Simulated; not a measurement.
Single-point calculation of Rh12Cl (part 1 of 2)

System: Rh12Cl (slab, 13 atoms in the cell).
Method: DFT PBE+D3(BJ), scalar-relativistic, plane waves, PAW, PAW set soft_1, no spin polarisation.

The structure derives from an entry of the Crystallography Open Database. Figures and captions count atoms from 1; the log counts them from 0 in places.

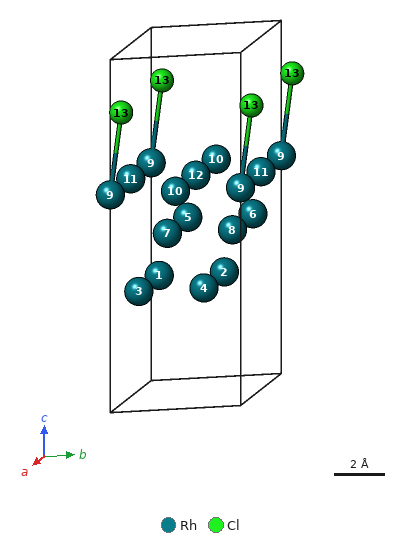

**Figure 1.** The structure as given in the input (ball-and-stick view of the cell of the calculation, with the vacuum cut short, seen slightly off an axis; atoms are numbered from 1 in the order of the input).

**The input**
```yaml
crystal:
  lattice:
    - [5.3650160462, 0.0, 0.0]
    - [-2.6825080231, 4.6462401878, 0.0]
    - [0.0, 0.0, 21.6939918735]
  atoms:
    - { symbol: Rh, position: [0.3333333333, 0.1666666667, 0.1843828477] }
    - { symbol: Rh, position: [0.3333333333, 0.6666666667, 0.1843828477] }
    - { symbol: Rh, position: [0.8333333333, 0.1666666667, 0.1843828477] }
    - { symbol: Rh, position: [0.8333333333, 0.6666666667, 0.1843828477] }
    - { symbol: Rh, position: [0.1666666667, 0.3333333333, 0.2833554871] }
    - { symbol: Rh, position: [0.1666666667, 0.8333333333, 0.2833554871] }
    - { symbol: Rh, position: [0.6666666667, 0.3333333333, 0.2833554871] }
    - { symbol: Rh, position: [0.6666666667, 0.8333333333, 0.2833554871] }
    - { symbol: Rh, position: [0.0, 0.0, 0.3823174601] }
    - { symbol: Rh, position: [0.0, 0.5, 0.3823174601] }
    - { symbol: Rh, position: [0.5, 0.0, 0.3823174601] }
    - { symbol: Rh, position: [0.5, 0.5, 0.3823174601] }
    - { symbol: Cl, position: [0.0, 0.0833333333, 0.5390428807] }
basis:
  ecutwfc: 420
kpoints:
  mp_grid: { grid: [6, 6, 1] }
hamiltonian:
  xc: pbe
  pseudopotentials: { kind: paw, paw: { folder: soft_1 } }
  dispersion: d3bj
scf:
  occupations: { method: gaussian, width: 0.1 }
output:
  forces: true
  eigenvalues: true
  write_density: true
  write_potential: true
  elf: true
  volumetric_format: npy
efield:
  axis: 3
  dipole_correction: true
  ramp_width: 0.04
```

Launched with:
```bash
dft run input.yaml --threads 2 --pin off --max-ram 6144MiB --backend cpu --events-out ev --progress --plain --runs-dir out
```

**Log**
```
Engine: dft, x86_64-unknown-linux-gnu
Pseudopotentials: kind: paw
Pseudopotential: Rh, paw, valence charge 17, recommended cutoff 420 eV (normal), [file]
Pseudopotential: Cl, paw, valence charge 7, recommended cutoff 420 eV (normal), [file]
Functional definition: PBE
  parameter kappa = 0.804
  parameter beta = 0.06672455060314922
  exchange = pbe_x(kappa = kappa, mu = beta*pi^2/3)
  correlation = pbe_c(beta = beta)
Crystal: 13 atoms, lattice volume = 540.769 Å³
Basis set: ecut = 420 eV, 10531 PW (Γ), exchange–correlation on 72×72×300 points (8 copies of the dense FFT grid, shifted against one another)
Bands: 127, of which v1, the nominal top of the filled ones, is band 106 counted from 1 (105 counted from 0)
Symmetry: 1 space group operations
Space group: P1 (ITA 1), of the structure as read, at distance tolerance 8.1e-5 Å
k-points: 20 of 36 (time reversal used)
Non-local potential: Rh, projectors of the file, l = 0: 3, l = 1: 2, l = 2: 2, l = 3: 1
Non-local potential: Cl, projectors of the file, l = 0: 2, l = 1: 2, l = 2: 1
PAW form: soft (Blöchl's): semilocal exchange-correlation on the pseudo side does not see the compensation charge
PAW one-centre angular grid: Rh, 590 points (default); XC on 64 Gauss nodes
PAW one-centre angular grid: Cl, 110 points (default); XC on 64 Gauss nodes
Initial density: superposition of atomic densities (neutral atoms: chi_scale 0, normalization atom)
Initial wavefunctions: pseudopotential atomic-orbital guess
Functional: x = pbe(κ = 0.804, μ = 0.2195149727645171), c = pbe(β = 0.06672455060314922)
SCF iter   1: F=—  HF=-77920.129185 eV  |F-HF|=—  |Δ(HF+E_count)|=         —  Δρ=6.06e-2  dr2=2.60e1  ethr=3.10e-3  p=0.000 e·Å  D=9.54e-6 V/Å  ΔV_dip=-0.00 eV  dr2_dipole=4.12e0  V_vac-E_F(+/−)=5.78/5.78 eV  ⟨swp⟩=8.2  Hψ=11096  notcnv=0  defer=25
efield: sawtooth ramp at fractional position 0.8417 (placed from the atoms, in the widest stretch of the axis that holds none; the zero of the levels goes with the place), width 0.0400; the density the first Hamiltonian is built on has a dipole p = 0.000 e·Å; the dipole correction subtracts the counter field D = 9.54e-6 V/Å, which shifts the + side's vacuum level by -0.00 eV against the − side's; the planar-averaged density in the ramp window peaks in size at 6.1e-5 e/Å³
preconditioner: auto → LDOS  [metal: Δε(μ)=0.052 eV  Ē_g=5.720 eV  σ=0.100 eV  W_gap=0.27  n_scr=94 (ndim 8)  ℏωp=17.1 eV  f_vac=0.580  D(μ)=18.73/eV (n_scr^D=148)  β→1.0]
SCF iter   2: F=—  HF=-77938.513368 eV  |F-HF|=—  |Δ(HF+E_count)|=    1.84e1  Δρ=1.22e-1  dr2=3.65e2  ethr=3.10e-3  p=-0.821 e·Å  D=-2.75e-1 V/Å  ΔV_dip=5.96 eV  dr2_dipole=1.51e2  V_vac-E_F(+/−)=10.96/5.00 eV  ⟨swp⟩=4.0  Hψ=6874  notcnv=0  defer=173  recentre
SCF iter   3: F=—  HF=-77916.862087 eV  |F-HF|=—  |Δ(HF+E_count)|=    2.17e1  Δρ=2.91e-2  dr2=1.51e1  ethr=3.10e-3  p=0.161 e·Å  D=5.39e-2 V/Å  ΔV_dip=-1.17 eV  dr2_dipole=5.50e0  V_vac-E_F(+/−)=4.37/5.54 eV  ⟨swp⟩=3.1  Hψ=6665  notcnv=0  defer=176
SCF iter   4: F=—  HF=-77915.166662 eV  |F-HF|=—  |Δ(HF+E_count)|=    1.70e0  Δρ=1.56e-2  dr2=9.81e0  ethr=3.10e-3  p=0.005 e·Å  D=1.52e-3 V/Å  ΔV_dip=-0.03 eV  dr2_dipole=4.30e0  V_vac-E_F(+/−)=5.36/5.39 eV  ⟨swp⟩=2.0  Hψ=3828  notcnv=0  defer=185
SCF iter   5: F=—  HF=-77913.848202 eV  |F-HF|=—  |Δ(HF+E_count)|=    1.32e0  Δρ=9.46e-3  dr2=4.76e0  ethr=3.10e-3  p=-0.245 e·Å  D=-8.21e-2 V/Å  ΔV_dip=1.78 eV  dr2_dipole=2.00e0  V_vac-E_F(+/−)=7.02/5.24 eV  ⟨swp⟩=2.0  Hψ=2956  notcnv=0  defer=180
SCF iter   6: F=—  HF=-77914.465235 eV  |F-HF|=—  |Δ(HF+E_count)|=   6.17e-1  Δρ=6.00e-2  dr2=1.85e2  ethr=2.25e-3  p=-0.499 e·Å  D=-1.67e-1 V/Å  ΔV_dip=3.63 eV  dr2_dipole=7.96e1  V_vac-E_F(+/−)=8.57/4.94 eV  ⟨swp⟩=2.0  Hψ=2853  notcnv=0  defer=180  recentre
SCF iter   7: F=—  HF=-77913.986778 eV  |F-HF|=—  |Δ(HF+E_count)|=   4.78e-1  Δρ=1.01e-2  dr2=5.38e0  ethr=2.25e-3  p=-0.239 e·Å  D=-8.00e-2 V/Å  ΔV_dip=1.74 eV  dr2_dipole=2.30e0  V_vac-E_F(+/−)=6.90/5.16 eV  ⟨swp⟩=2.1  Hψ=3432  notcnv=0  defer=158
SCF iter   8: F=—  HF=-77913.498168 eV  |F-HF|=—  |Δ(HF+E_count)|=   4.89e-1  Δρ=6.81e-3  dr2=2.26e0  ethr=2.25e-3  p=-0.355 e·Å  D=-1.19e-1 V/Å  ΔV_dip=2.58 eV  dr2_dipole=9.54e-1  V_vac-E_F(+/−)=7.69/5.11 eV  ⟨swp⟩=1.1  Hψ=2784  notcnv=0  defer=158
SCF iter   9: F=—  HF=-77913.627765 eV  |F-HF|=—  |Δ(HF+E_count)|=   1.30e-1  Δρ=8.26e-3  dr2=3.41e0  ethr=1.07e-3  p=-0.321 e·Å  D=-1.07e-1 V/Å  ΔV_dip=2.33 eV  dr2_dipole=1.48e0  V_vac-E_F(+/−)=7.43/5.10 eV  ⟨swp⟩=1.0  Hψ=2569  notcnv=0  defer=158
SCF iter  10: F=—  HF=-77913.346145 eV  |F-HF|=—  |Δ(HF+E_count)|=   2.82e-1  Δρ=3.02e-3  dr2=1.76e-1  ethr=1.07e-3  p=-0.419 e·Å  D=-1.40e-1 V/Å  ΔV_dip=3.04 eV  dr2_dipole=5.19e-2  V_vac-E_F(+/−)=8.09/5.05 eV  ⟨swp⟩=1.4  Hψ=2800  notcnv=0  defer=158
SCF iter  11: F=—  HF=-77913.446965 eV  |F-HF|=—  |Δ(HF+E_count)|=   1.01e-1  Δρ=6.07e-3  dr2=1.87e0  ethr=8.35e-5  p=-0.373 e·Å  D=-1.25e-1 V/Å  ΔV_dip=2.71 eV  dr2_dipole=7.99e-1  V_vac-E_F(+/−)=7.77/5.07 eV  ⟨swp⟩=2.0  Hψ=3650  notcnv=0  defer=159
SCF iter  12: F=—  HF=-77913.339562 eV  |F-HF|=—  |Δ(HF+E_count)|=   1.07e-1  Δρ=2.16e-3  dr2=1.26e-1  ethr=8.35e-5  p=-0.424 e·Å  D=-1.42e-1 V/Å  ΔV_dip=3.08 eV  dr2_dipole=4.08e-2  V_vac-E_F(+/−)=8.11/5.03 eV  ⟨swp⟩=2.0  Hψ=3203  notcnv=0  defer=159
SCF iter  13: F=—  HF=-77913.419934 eV  |F-HF|=—  |Δ(HF+E_count)|=   8.04e-2  Δρ=5.57e-3  dr2=1.60e0  ethr=5.98e-5  p=-0.382 e·Å  D=-1.28e-1 V/Å  ΔV_dip=2.77 eV  dr2_dipole=6.91e-1  V_vac-E_F(+/−)=7.83/5.05 eV  ⟨swp⟩=1.9  Hψ=2723  notcnv=0  defer=159  recentre
SCF iter  14: F=—  HF=-77913.334046 eV  |F-HF|=—  |Δ(HF+E_count)|=   8.59e-2  Δρ=9.88e-4  dr2=2.60e-2  ethr=5.98e-5  p=-0.427 e·Å  D=-1.43e-1 V/Å  ΔV_dip=3.10 eV  dr2_dipole=9.56e-3  V_vac-E_F(+/−)=8.11/5.01 eV  ⟨swp⟩=2.0  Hψ=3857  notcnv=0  defer=159
SCF iter  15: F=—  HF=-77913.347905 eV  |F-HF|=—  |Δ(HF+E_count)|=   1.39e-2  Δρ=5.61e-3  dr2=1.52e0  ethr=1.23e-5  p=-0.441 e·Å  D=-1.48e-1 V/Å  ΔV_dip=3.20 eV  dr2_dipole=6.62e-1  V_vac-E_F(+/−)=8.20/4.99 eV  ⟨swp⟩=1.9  Hψ=3472  notcnv=0  defer=161  recentre
SCF iter  16: F=—  HF=-77913.344279 eV  |F-HF|=—  |Δ(HF+E_count)|=   3.63e-3  Δρ=2.65e-3  dr2=3.55e-1  ethr=1.23e-5  p=-0.416 e·Å  D=-1.39e-1 V/Å  ΔV_dip=3.02 eV  dr2_dipole=1.53e-1  V_vac-E_F(+/−)=8.05/5.03 eV  ⟨swp⟩=2.0  Hψ=3523  notcnv=0  defer=161
SCF iter  17: F=—  HF=-77913.333703 eV  |F-HF|=—  |Δ(HF+E_count)|=   1.06e-2  Δρ=3.65e-4  dr2=5.73e-3  ethr=1.23e-5  p=-0.431 e·Å  D=-1.44e-1 V/Å  ΔV_dip=3.13 eV  dr2_dipole=2.68e-3  V_vac-E_F(+/−)=8.14/5.02 eV  ⟨swp⟩=1.9  Hψ=3065  notcnv=0  defer=161
SCF iter  18: F=—  HF=-77913.333797 eV  |F-HF|=—  |Δ(HF+E_count)|=   9.31e-5  Δρ=4.34e-4  dr2=9.22e-3  ethr=2.72e-6  p=-0.428 e·Å  D=-1.43e-1 V/Å  ΔV_dip=3.11 eV  dr2_dipole=3.97e-3  V_vac-E_F(+/−)=8.13/5.02 eV  ⟨swp⟩=1.4  Hψ=2469  notcnv=0  defer=161
SCF iter  19: F=—  HF=-77913.333745 eV  |F-HF|=—  |Δ(HF+E_count)|=   5.12e-5  Δρ=3.66e-4  dr2=6.61e-3  ethr=2.72e-6  p=-0.428 e·Å  D=-1.43e-1 V/Å  ΔV_dip=3.11 eV  dr2_dipole=2.86e-3  V_vac-E_F(+/−)=8.13/5.02 eV  ⟨swp⟩=1.1  Hψ=2379  notcnv=0  defer=161
SCF iter  20: F=—  HF=-77913.333632 eV  |F-HF|=—  |Δ(HF+E_count)|=   1.13e-4  Δρ=3.14e-5  dr2=4.75e-5  ethr=2.72e-6  p=-0.430 e·Å  D=-1.44e-1 V/Å  ΔV_dip=3.12 eV  dr2_dipole=2.12e-5  V_vac-E_F(+/−)=8.14/5.02 eV  ⟨swp⟩=1.1  Hψ=2399  notcnv=0  defer=161
SCF iter  21: F=—  HF=-77913.334041 eV  |F-HF|=—  |Δ(HF+E_count)|=   4.09e-4  Δρ=8.88e-6  dr2=3.10e-6  ethr=2.25e-8  p=-0.430 e·Å  D=-1.44e-1 V/Å  ΔV_dip=3.12 eV  dr2_dipole=1.22e-6  V_vac-E_F(+/−)=8.14/5.02 eV  ⟨swp⟩=2.0  Hψ=3558  notcnv=0  defer=161
SCF iter  22: F=—  HF=-77913.334041 eV  |F-HF|=—  |Δ(HF+E_count)|=   9.26e-9  Δρ=2.46e-6  dr2=2.43e-7  ethr=1.47e-9  p=-0.429 e·Å  D=-1.44e-1 V/Å  ΔV_dip=3.12 eV  dr2_dipole=9.24e-8  V_vac-E_F(+/−)=8.14/5.02 eV  ⟨swp⟩=1.7  Hψ=2394  notcnv=0  defer=161
SCF iter  23: F=—  HF=-77913.334041 eV  |F-HF|=—  |Δ(HF+E_count)|=   3.46e-8  Δρ=5.04e-6  dr2=1.14e-6  ethr=1.15e-10  p=-0.429 e·Å  D=-1.44e-1 V/Å  ΔV_dip=3.12 eV  dr2_dipole=4.52e-7  V_vac-E_F(+/−)=8.14/5.02 eV  ⟨swp⟩=2.2  Hψ=3539  notcnv=0  defer=161
SCF iter  24: F=—  HF=-77913.334041 eV  |F-HF|=—  |Δ(HF+E_count)|=   1.57e-8  Δρ=2.29e-6  dr2=2.37e-7  ethr=1.15e-10  p=-0.429 e·Å  D=-1.44e-1 V/Å  ΔV_dip=3.12 eV  dr2_dipole=1.00e-7  V_vac-E_F(+/−)=8.14/5.02 eV  ⟨swp⟩=1.1  Hψ=2379  notcnv=0  defer=161
SCF iter  25: F=-77913.334041 eV  HF=-77913.334041 eV  |F-HF|=3.07e-9  |Δ(HF+E_count)|=   3.65e-9  Δρ=2.29e-7  dr2=2.64e-9  ethr=4.74e-11  p=-0.429 e·Å  D=-1.44e-1 V/Å  ΔV_dip=3.12 eV  dr2_dipole=1.19e-9  V_vac-E_F(+/−)=8.14/5.02 eV  ⟨swp⟩=21.2  Hψ=19448  notcnv=0
WARN: efield: at this solve's end the planar-averaged density reaches 5.83e-5 e/Å³ inside the ramp window [0.7956, 0.9278] (bound 1e-5 e/Å³), and -5.78e-5 e/Å³ on another of its planes; by the running means of the window's planes the mean density over a ramp is at most 1.07e-5 e/Å³, which is held to the bound (the quickstart, § The vacuum guard, A window that rings); the window's nearer edge stands 5.57 Å from this solve's nearest atom along the axis. Its work functions, free energy, forces, stress, dipole, levels and responses can be off, and this figure does not tell by how much. A short vacuum, a low `basis.ecutwfc` or `basis.ecutrho_ratio` and negative occupations (`scf.occupations.method`) can put density there. See the manual's quickstart, § The vacuum guard
SCF 1 converged in 25 iterations: F = -77913.334041 eV  dr2 = 2.64e-9
  greatest PAW one-centre occupation: 1.000 electrons in one spin orbital (limit 2), on the Rh atom at site 5 (counted from 0), in its partial waves of l = 0
```

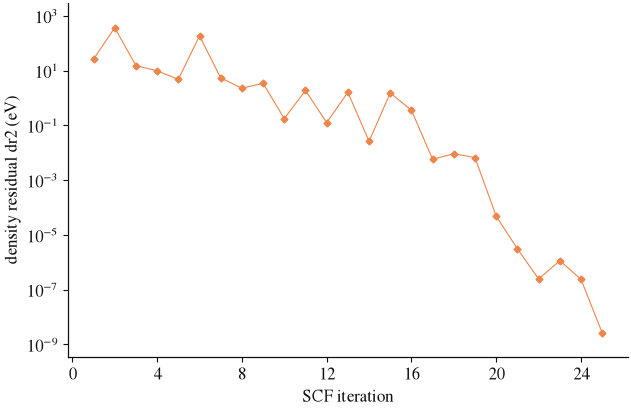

**Figure 2.** Convergence of the self-consistent field: density residual dr2 against the SCF iteration. The residual falls unevenly and jumps up by a factor of two or more 6 times on the way down.

```
WARN: The output density's exchange-correlation potential varies sharply where the density is thin. Do not read a vacuum level from v_tot or v_xc, or from such a field of the output density. On a cell that repeats whose density bears no net charge and no dipole along the vacuum's axis use v_es (v_loc + v_h of the components); under efield.dipole_correction with no amplitude use v_es + v_field, which holds any external_charges[].barrier, or the levels of the report's work_function block, which leave it out; under a non-zero efield.amplitude the vacuum is tilted and has no level; on a cell that repeats and bears such a dipole with no correction it is tilted too, and efield.dipole_correction with no amplitude gives each side of its ramp a level where efield: is served; in a cell that repeats whose density bears a net charge (total_charge, or a fill off its count) it is curved and has none; of a slab under crystal.periodic whose density bears no net charge use v_es, which has a level on each side, short of where the two are joined; of another it falls or rises all the way out and has none; of a slab beside external_charges read slab_vacuum_level instead, which it has where they leave it neutral. The grid or the basis barely resolves most such structure, and the values can differ between equally converged runs; as a rule a tighter scf.convergence.dr2_threshold does not remove it. Where the density itself ripples (under the LDA too) a higher basis.ecutwfc lessens it. The files hold the spikes' plane waves up to the density's cutoff. Files: v_tot_of_output_density and the like, and their columns of v_z.tsv (output.write_potential); v_xc_of_output_density and the like, and their columns of v_comp_z.tsv (output.write_potential_components). Measured: with its Gaussian average of σ = 0.25 Å subtracted twice, the exchange-correlation potential is over 0.1 eV at 1121 of the grid points where the equally averaged density (valence and model cores) is under 1e-3 e/Å³, and 1.10 eV at the most among them, at an averaged density of 6.3e-4 e/Å³. The input density's (outcome.potential() and, of a run that writes arrays, v_tot and v_xc) is over 0.1 eV, so measured, at 1121 points of its own thin density, 1.10 eV at the most. See output.write_potential in the manual, Limitations
SCF converged after 25 iterations
Free energy (F): -77913.334041 eV
Harris-Foulkes:  -77913.334041 eV  (|F-HF|=3.07e-9)
Internal energy: -77913.226517 eV  (E = F + TS)
E sigma→0 (E₀):  -77913.280279 eV
Entropy (-TS):   -0.107524 eV (-8.271 meV/atom)
Fermi energy:    2.591299 eV
Dipole field:    D = -0.143679 V/Å  (p = -0.429382 e·Å, saw-weighted, corrected)
Work function:   Φ+ = 8.1376 eV   Φ− = 5.0206 eV
Levels:          The Fermi level and band energies are counted from a zero that moves with the ramp; work functions are not
Vacuum region:   at the solve's end the planar-averaged density reaches 5.83e-5 e/Å³ inside the ramp window [0.7956, 0.9278] (bound 1e-5 e/Å³), and -5.78e-5 e/Å³ on another of its planes; by the running means of the window's planes the mean density over a ramp is at most 1.07e-5 e/Å³, which is held to the bound (the quickstart, § The vacuum guard, A window that rings)
```

Timing: a run of the PBE+D3(BJ) single point behind this (13 atoms in its input) took 69 s on 2 threads of Intel Xeon 6975P-C (Granite Rapids), with a peak memory of 1.6 GiB. The host was shared, and the program was a development build.
